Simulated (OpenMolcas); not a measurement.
# Ni⁴⁺ among point charges: CASSCF and CASPT2 levels and susceptibility

Aim: the splitting of the states of Ni⁴⁺ in the field of 6 point charges, its lowest levels with spin-orbit coupling and its magnetic susceptibility.

The numbers are computed with OpenMolcas 26.06 (state-averaged CASSCF and CASPT2, spin-orbit coupling by RASSI with atomic mean-field integrals), except any that are marked as measured or tabulated.

**1. What is computed**

* Species: Ni⁴⁺ (nickel, Z = 28, 24 electrons)
* Basis: ANO-RCC-VDZP [5s4p2d1f], 34 functions
* Scalar Hamiltonian: DKH2, point nucleus
* Inactive shells: 1s 2s 2p 3s 3p
* Active space: 6 electrons in 5 orbitals (3d)
* Some configurations of this space: 3d6
* Orbitals: optimised for each spin and parity, averaged over all roots

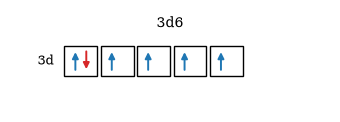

The shells outside the core, filled by Hund's rule for the drawing.

The ion sits among 6 point charges of -2 e arranged as a trigonal prism (D3h), 1.92 Å from the ion, with a polar angle of 46.2° against the regular 49.1°.

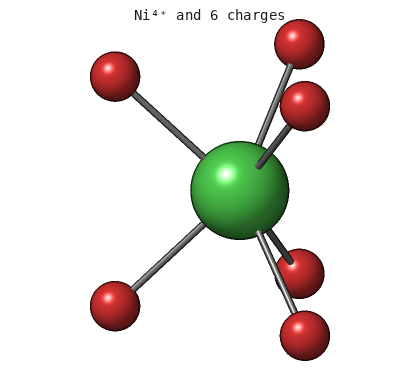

The ion and the point charges (red).

The work runs as a chain of OpenMolcas steps in one folder; each step below is one input file. Labels, J, g values, rates, χT and fits are worked out afterwards by a script from the matrices that RASSI stores.

**2. GATEWAY and SEWARD: basis and integrals**

The input, a.inp:

```
&GATEWAY
Coord
1

Ni 0.0 0.0 0.0
Basis=ANO-RCC-VDZP
Group=NoSym
NoMove
AngMom=0.0 0.0 0.0
AMFI
XField
6 Angstrom 0
1.384712 0.000000 1.330027 -2.000000
-0.692356 1.199196 1.330027 -2.000000
-0.692356 -1.199196 1.330027 -2.000000
1.384712 0.000000 -1.330027 -2.000000
-0.692356 1.199196 -1.330027 -2.000000
-0.692356 -1.199196 -1.330027 -2.000000
&SEWARD
```

Run with:

```bash
OMP_NUM_THREADS=1 MOLCAS_MEM=1689 MOLCAS_PROJECT=a pymolcas a.inp > a.log
```

Log:

```text
Basis set label: NI.ANO-RCC...5S4P2D1F.

      Electronic valence basis set:
      ------------------
      Associated Effective Charge  28.000000 au
      Associated Actual Charge     28.000000 au
      Nuclear Model: Point charge

      Shell  nPrim  nBasis  Cartesian Spherical Contaminant
         s      21       5        X
         p      15       4        X
         d      10       2                 X
         f       6       1                 X
                  Relativistic Douglas-Kroll-Hess integrals:
                    - DKH order of Hamiltonian: 2
                    - DKH order of Properties : 0
                  Atomic mean-field integrals
```

**3. CASSCF: quintets, 5 roots**

The input, a.inp:

```
&RASSCF
FileOrb=start.orb
Symmetry=1
Spin=5
nActEl=6 0 0
Inactive=9
Ras2=5
CIRoot=5 5 1
SDav=5
CIMx=300
Iter=120 100
PrWF=0.3
OrbListing=Nothing
MaxOrb=0
>>> COPY $Project.JobIph JOB001
```

start.orb holds the contracted functions of the basis, ordered by shell, or the orbitals of the step before.

Log, cut to the lines that bear on the results:

```text
[...]
      Number of active orbitals                  5
[...]
      Spin quantum number                      2.0
[...]
      Active orbitals                            5
[...]
      Number of CSFs                             5
      Number of root(s) required                 5
[...]
      Convergence after  8 iterations
[...]
      Natural orbitals and occupation numbers for root  1
      sym 1:   2.000000   1.000000   1.000000   1.000000   1.000000
      Natural orbitals and occupation numbers for root  2
      sym 1:   1.000000   1.000000   2.000000   1.000000   1.000000
      Natural orbitals and occupation numbers for root  3
      sym 1:   1.000000   1.000000   2.000000   1.000000   1.000000
::    RASSCF root number  1 Total energy:  -1528.25103059
::    RASSCF root number  2 Total energy:  -1528.25103059
::    RASSCF root number  3 Total energy:  -1528.22555890
::    RASSCF root number  4 Total energy:  -1528.22296439
::    RASSCF root number  5 Total energy:  -1528.22296439
```

**4. CASSCF: triplets, 45 roots**

The input, a.inp:

```
&RASSCF
FileOrb=start.orb
Symmetry=1
Spin=3
nActEl=6 0 0
Inactive=9
Ras2=5
CIRoot=45 45 1
SDav=45
CIMx=300
Iter=120 100
PrWF=0.3
OrbListing=Nothing
MaxOrb=0
>>> COPY $Project.JobIph JOB002
```

Log, cut to the lines that bear on the results:

```text
[...]
      Number of active orbitals                  5
[...]
      Spin quantum number                      1.0
[...]
      Active orbitals                            5
[...]
      Number of CSFs                            45
      Number of root(s) required                45
[...]
      Convergence after  7 iterations
[...]
      Natural orbitals and occupation numbers for root  1
      sym 1:   1.427980   0.804469   1.427979   0.804469   1.535103
      Natural orbitals and occupation numbers for root  2
      sym 1:   1.427986   0.804374   1.427986   0.804374   1.535280
      Natural orbitals and occupation numbers for root  3
      sym 1:   1.474650   1.012148   1.575698   0.719553   1.217951
::    RASSCF root number  1 Total energy:  -1528.11185488
::    RASSCF root number  2 Total energy:  -1528.11185041
::    RASSCF root number  3 Total energy:  -1528.11068902
[...]
::    RASSCF root number 27 Total energy:  -1528.06649962
::    RASSCF root number 28 Total energy:  -1528.06649962
::    RASSCF root number 29 Total energy:  -1528.06079417
::    RASSCF root number 30 Total energy:  -1528.06077560
```

**5. Reference wave functions, singlets, 50 roots**

The input, a.inp:

```
&RASSCF
FileOrb=start.orb
Symmetry=1
Spin=1
nActEl=6 0 0
Inactive=9
Ras2=5
CIRoot=50 50 1
SDav=50
CIMx=300
Iter=120 100
PrWF=0.3
OrbListing=Nothing
MaxOrb=0
>>> COPY $Project.JobIph JOB003
```

Run with:

```bash
OMP_NUM_THREADS=1 MOLCAS_MEM=1689 MOLCAS_PROJECT=a pymolcas a.inp > a.log
```

Log, cut to the lines that bear on the results:

```text
[...]
      Number of active orbitals                  5
[...]
      Spin quantum number                      0.0
[...]
      Active orbitals                            5
[...]
      Number of CSFs                            50
      Number of root(s) required                50
[...]
      Convergence after  7 iterations
[...]
      Natural orbitals and occupation numbers for root  1
      sym 1:   1.574279   0.658319   1.574279   0.658319   1.534804
      Natural orbitals and occupation numbers for root  2
      sym 1:   1.521102   0.943842   1.786126   0.674736   1.074194
      Natural orbitals and occupation numbers for root  3
      sym 1:   1.521051   0.674736   1.074213   0.943843   1.786158
::    RASSCF root number  1 Total energy:  -1528.05375194
::    RASSCF root number  2 Total energy:  -1528.05152697
::    RASSCF root number  3 Total energy:  -1528.05152697
[...]
::    RASSCF root number 27 Total energy:  -1527.97159533
::    RASSCF root number 28 Total energy:  -1527.97159533
::    RASSCF root number 29 Total energy:  -1527.94972073
::    RASSCF root number 30 Total energy:  -1527.94537210
```

**6. RASSI: spin-orbit coupling between the states**

The input, a.inp:

```
&RASSI
NrOfJobIphs=3 5 45 50
1 2 3 4 5
1 2 3 4 5 6 7 8 9 10 11 12 13 14 15 16 17 18 19 20 21 22 23 24 25 26 27
28 29 30 31 32 33 34 35 36 37 38 39 40 41 42 43 44 45
1 2 3 4 5 6 7 8 9 10 11 12 13 14 15 16 17 18 19 20 21 22 23 24 25 26 27
28 29 30 31 32 33 34 35 36 37 38 39 40 41 42 43 44 45 46 47 48 49 50
IphNames
JOB001
JOB002
JOB003
EJob
SpinOrbit
DIPRint=1.0
SOCoupling=1000.0
Subsets=2
Property=9
'ANGMOM' 1 'ANGMOM' 2 'ANGMOM' 3 'MLTPL  1' 1 'MLTPL  1' 2 'MLTPL  1' 3
'AMFI' 1 'AMFI' 2 'AMFI' 3
SOProperty=3
'ANGMOM' 1 'ANGMOM' 2 'ANGMOM' 3
```

Run with:

```bash
OMP_NUM_THREADS=1 MOLCAS_MEM=1689 MOLCAS_PROJECT=a pymolcas a.inp > a.log
```

Log:

```text
SPIN-FREE ENERGIES:
  (Shifted by EMIN (a.u.) =      -1528.2510305928)

 SF State       Relative EMIN(au)   Rel lowest level(eV)    D:o, cm**(-1)      L_eff

     1             0.0000000000        0.0000000000              0.0000         2.0
     2             0.0000000007        0.0000000177              0.0001         2.0
     3             0.0254716925        0.6931200628           5590.3903         2.0
     4             0.0280662027        0.7637202825           6159.8195         2.0
     5             0.0280662060        0.7637203711           6159.8202         2.0
     6             0.1391757167        3.7871641832          30545.5391         4.9
     7             0.1391801791        3.7872856118          30546.5185         4.9
     8             0.1403415715        3.8188887075          30801.4147         4.5
     9             0.1403415724        3.8188887324          30801.4149         4.5
    10             0.1407873164        3.8310180446          30899.2444         4.9
    11             0.1407873170        3.8310180601          30899.2445         4.9
    12             0.1424268530        3.8756321076          31259.0810         4.7
    13             0.1434600414        3.9037465963          31485.8397         4.9
    14             0.1434600414        3.9037465963          31485.8397         4.9
    15             0.1584728053        4.3122647140          34780.7605         5.0
    16             0.1584728053        4.3122647140          34780.7605         5.0
    17             0.1597372134        4.3466710116          35058.2660         2.6
    18             0.1597372141        4.3466710313          35058.2662         2.6
    19             0.1625486401        4.4231738307          35675.3029         1.2
    20             0.1632872733        4.4432730638          35837.4141         3.0
    21             0.1632872733        4.4432730638          35837.4141         3.0
    22             0.1655864571        4.5058370411          36342.0266         3.0
    23             0.1656024257        4.5062715694          36345.5313         3.0
    24             0.1742200848        4.7407700199          38236.8889         2.9
    25             0.1742200848        4.7407700199          38236.8889         2.9
    26             0.1750013624        4.7620296669          38408.3595         3.3
    27             0.1785004707        4.8572452528          39176.3250         3.9
    28             0.1814114452        4.9364569042          39815.2101         3.7
    29             0.1814114472        4.9364569599          39815.2105         3.7
    30             0.1818643620        4.9487813993          39914.6138         4.1
    31             0.1818643620        4.9487813993          39914.6138         4.1
    32             0.1845309691        5.0213434755          40499.8664         4.0
    33             0.1845309691        5.0213434755          40499.8664         4.0
    34             0.1902364212        5.1765967365          41752.0684         4.1
    35             0.1902549889        5.1771019874          41756.1435         4.1
    51             0.1972786520        5.3682255976          43297.6594         6.0
    52             0.1995036180        5.4287700066          43785.9830         6.0
    53             0.1995036207        5.4287700806          43785.9836         6.0
    54             0.2043359428        5.5602642641          44846.5557         5.9
    55             0.2043359434        5.5602642803          44846.5559         5.9
Eigenvalues of complex Hamiltonian:
   -----------------------------------
  (Shifted by EMIN (a.u.) =      -1528.2510305928)

 SO State       Relative EMIN(au)   Rel lowest level(eV)    D:o, cm**(-1)     J-value

     1            -0.0042848018        0.0000000000              0.0000         1.6
     2            -0.0042848018        0.0000000000              0.0000         1.6
     3            -0.0024000248        0.0512873953            413.6607         2.3
     4            -0.0024000120        0.0512877439            413.6636         2.3
     5            -0.0005023154        0.1029266979            830.1598         2.5
     6            -0.0005023148        0.1029267155            830.1599         2.5
     7             0.0014118538        0.1550138977           1250.2714         2.4
     8             0.0014118540        0.1550139016           1250.2714         2.4
     9             0.0033389183        0.2074519920           1673.2132         1.7
    10             0.0033519853        0.2078075639           1676.0810         1.7
    11             0.0223405455        0.7245126099           5843.5883         3.9
    12             0.0225901017        0.7313033809           5898.3596         3.7
    13             0.0225901021        0.7313033903           5898.3596         3.7
    14             0.0234445045        0.7545528648           6085.8793         3.1
    15             0.0234445045        0.7545528647           6085.8793         3.1
    16             0.0258944462        0.8212191759           6623.5793         2.1
    17             0.0258944464        0.8212191803           6623.5794         2.1
    18             0.0286462606        0.8960998597           7227.5328         1.6
    19             0.0286462606        0.8960998598           7227.5328         1.6
    20             0.0288743441        0.9023063283           7277.5913         2.4
    21             0.0288743462        0.9023063841           7277.5918         2.4
    22             0.0289424690        0.9041601008           7292.5430         2.6
    23             0.0312545612        0.9670753356           7799.9886         1.1
    24             0.0312545620        0.9670753550           7799.9888         1.1
    25             0.0314664867        0.9728421214           7846.5009         1.1
    26             0.1364545453        3.8297127335          30888.7163         4.2
    27             0.1364545453        3.8297127335          30888.7163         4.2
    28             0.1373750758        3.8547616469          31090.7494         4.7
    29             0.1373750760        3.8547616499          31090.7495         4.7
    30             0.1377129092        3.8639545619          31164.8953         5.0
    31             0.1377140132        3.8639846033          31165.1376         5.0
    32             0.1384791301        3.8848044941          31333.0613         3.7
    33             0.1384825178        3.8848966783          31333.8049         3.7
    34             0.1388108024        3.8938297577          31405.8550         5.4
    35             0.1388108031        3.8938297763          31405.8551         5.4
    36             0.1393239594        3.9077934689          31518.4799         5.5
    37             0.1400396664        3.9272688488          31675.5595         4.9
    38             0.1400396667        3.9272688569          31675.5595         4.9
    39             0.1404068737        3.9372610681          31756.1521         3.2
    40             0.1404068737        3.9372610681          31756.1521         3.2
    41             0.1410783518        3.9555329193          31903.5246         3.6
Weights of the five most important spin-orbit-free states for each spin-orbit state.

 SO State  Total energy (au)           Spin-free states, spin, and weights
 -------------------------------------------------------------------------------------------------------
    1        -0.004285       1 2.0  0.4989    2 2.0  0.4989   22 1.0  0.0010   23 1.0  0.0010    7 1.0  0.0000
    2        -0.004285       1 2.0  0.4989    2 2.0  0.4989   22 1.0  0.0010   23 1.0  0.0010    7 1.0  0.0000
    3        -0.002400       1 2.0  0.4964    2 2.0  0.4964    4 2.0  0.0027    5 2.0  0.0027   22 1.0  0.0010
    4        -0.002400       1 2.0  0.4964    2 2.0  0.4964    4 2.0  0.0027    5 2.0  0.0027   23 1.0  0.0010
    5        -0.000502       1 2.0  0.9899    4 2.0  0.0041    5 2.0  0.0041   21 1.0  0.0008   22 1.0  0.0002
    6        -0.000502       2 2.0  0.9899    4 2.0  0.0041    5 2.0  0.0041   20 1.0  0.0008   22 1.0  0.0002
    7         0.001412       2 2.0  0.4947    1 2.0  0.4947    4 2.0  0.0085   17 1.0  0.0009   20 1.0  0.0003
    8         0.001412       2 2.0  0.4947    1 2.0  0.4947    5 2.0  0.0085   18 1.0  0.0009   20 1.0  0.0003
    9         0.003339       2 2.0  0.4955    1 2.0  0.4955    4 2.0  0.0031    5 2.0  0.0031   17 1.0  0.0009
   10         0.003352       2 2.0  0.4960    1 2.0  0.4960    4 2.0  0.0028    5 2.0  0.0028   17 1.0  0.0008
   11         0.022341       3 2.0  0.6993    4 2.0  0.1474    5 2.0  0.1474    2 2.0  0.0017    1 2.0  0.0017
   12         0.022590       3 2.0  0.6940    4 2.0  0.2599    5 2.0  0.0405    2 2.0  0.0016    1 2.0  0.0016
```

These steps: 28 s of run time, 1 thread of Arm Neoverse V1, shared host.

States without spin-orbit coupling:

| state | degeneracy | E (cm-1) | free-ion L (%) |
| --- | --- | --- | --- |
| 5E | 2 | 0 | D (100) |
| 5A1 | 1 | 5590 | D (100) |
| 5E | 2 | 6160 | D (100) |
| 3A2 | 1 | 30546 | H (90) |
| 3A1 | 1 | 30547 | H (90) |
| 3E | 2 | 30801 | H (75) |
| 3E | 2 | 30899 | H (91) |
| 3A2 | 1 | 31259 | H (85) |
| 3E | 2 | 31486 | H (90) |
| 3E | 2 | 34781 | H (100) |
| 3E | 2 | 35058 | P (61) |
| 3A2 | 1 | 35675 | P (97) |
| 3E | 2 | 35837 | F (94) |
| 3A2 | 1 | 36342 | F (97) |
| 3A1 | 1 | 36346 | F (97) |
| 3E | 2 | 38237 | F (57) |
| 3A2 | 1 | 38408 | F (88) |
| 3A1 | 1 | 39176 | G (95) |
| 3E | 2 | 39815 | G (73) |
| 3E | 2 | 39915 | G (90) |
| 3E | 2 | 40500 | G (86) |
| 3A1 | 1 | 41752 | G (89) |
| 3A2 | 1 | 41756 | G (89) |
| 1A1 | 1 | 43298 | I (98) |

With spin-orbit coupling:

```csv
E (cm-1),Degeneracy,Label,2S+1,g
0.0,2,E,5,0.00 0.00 12.00
413.7,2,,5,0.00 0.00 8.01
830.2,2,E,5,0.00 0.00 4.02
1250,2,E,5,0.00 0.00 0.01
1673,1,A1,5,
1676,1,A2,5,
5844,1,A1,5,
5898,2,E,5,0.00 0.00 3.71
6086,2,E,5,0.00 0.00 7.33
6624,2,,5,0.00 0.00 9.99
7228,2,E,5,0.00 0.00 6.66
7278,2,E,5,0.00 0.00 3.50
7293,1,A2,5,
7800,2,E,5,0.00 0.00 4.78
7847,1,A1,5,
30889,2,E,3,0.00 0.00 9.99
31091,2,E,3,0.00 0.00 5.89
31165,1,A1,3,
31165,1,A2,3,
31333,1,A1,3,
31334,1,A2,3,
31406,2,E,3,0.00 0.00 2.40
31518,1,A1,3,
31676,2,E,3,0.00 0.00 3.75
```

The table of states holds 24 of 66 computed; the rest, higher up, is left out. Labels of spin-orbit levels are those of the rotation subgroup (D3 for D3h). Principal g values are given for doublets only; a zero marks a field direction without first-order Zeeman splitting.

Powder χT (cm³ K/mol): 4.51 at 2 K, 4.52 at 5 K, 4.54 at 10 K, 4.58 at 20 K, 4.69 at 50 K, 4.86 at 100 K, 5.00 at 150 K, 5.08 at 200 K, 5.12 at 250 K, 5.14 at 300 K.

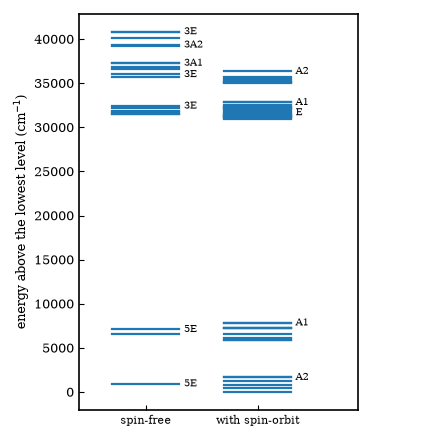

The states in the field without (left) and with (right) spin-orbit coupling.

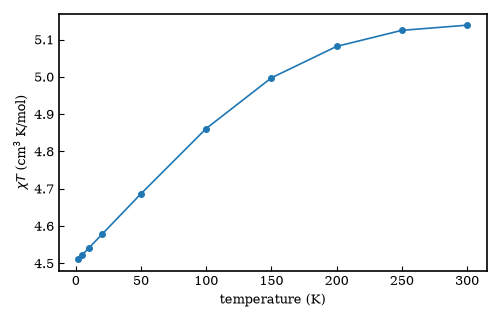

χT against temperature.

[end of part 1 of 2]
